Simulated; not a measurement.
The input:

```
crystal:
  lattice:
    - [3.3225242949, 0.0, 0.0]
    - [0.0, 4.1668621241, 0.0]
    - [0.0, 0.0, 26.2641153213]
  atoms:
    - { symbol: P, position: [0.5, 0.9280971978, 0.3236354964] }
    - { symbol: P, position: [0.0, 0.5719028022, 0.3236354964] }
    - { symbol: P, position: [0.5, 0.0719028022, 0.4061950995] }
    - { symbol: P, position: [0.0, 0.4280971978, 0.4061950995] }
    - { symbol: P, position: [0.0, 0.9278178114, 0.5173263512] }
    - { symbol: P, position: [0.5, 0.5721821886, 0.5173263512] }
    - { symbol: P, position: [0.0, 0.073235927, 0.5997013589] }
    - { symbol: P, position: [0.5, 0.426764073, 0.5997013589] }
    - { symbol: F, position: [0.0, 0.073235927, 0.6526003814] }
basis:
  ecutwfc: 420
kpoints:
  mp_grid: { grid: [9, 7, 1] }
hamiltonian:
  xc: pbe
  dispersion: d3bj
scf:
  occupations: { method: gaussian, width: 0.1 }
output:
  forces: true
  stress: true
  eigenvalues: true
  write_density: true
  write_potential: true
  elf: true
  volumetric_format: npy
efield:
  axis: 3
  dipole_correction: true
  ramp_width: 0.04
```

Command:
```bash
dft run input.yaml --threads 1 --pin off --max-ram 3072MiB --backend cpu --events-out ev --progress --plain --runs-dir out
```

What does the potential across the slab give for the work function?

The work function is 4.15 eV at the right face and 4.52 eV at the left. The vacuum levels differ by 0.37 eV, so the slab carries a dipole along its normal. The outermost atoms are 8.6 Å apart, which leaves 17.6 Å of vacuum in a cell 26.3 Å high.

The electron count is odd and the run has no spin polarisation, so a magnetic state may lie lower. The atoms aren't at rest in this cell (largest force 13.4 eV/Å), so the relaxed material can differ.

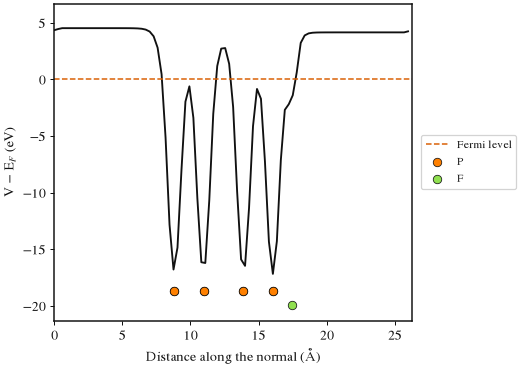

Plane-averaged electrostatic potential energy of an electron across the slab; circles at the bottom mark the heights of the atoms.

The PBE+D3(BJ) single point behind this (9 atoms in its input) took 63 s of wall time on one thread (processor not recorded). The program was a development build.
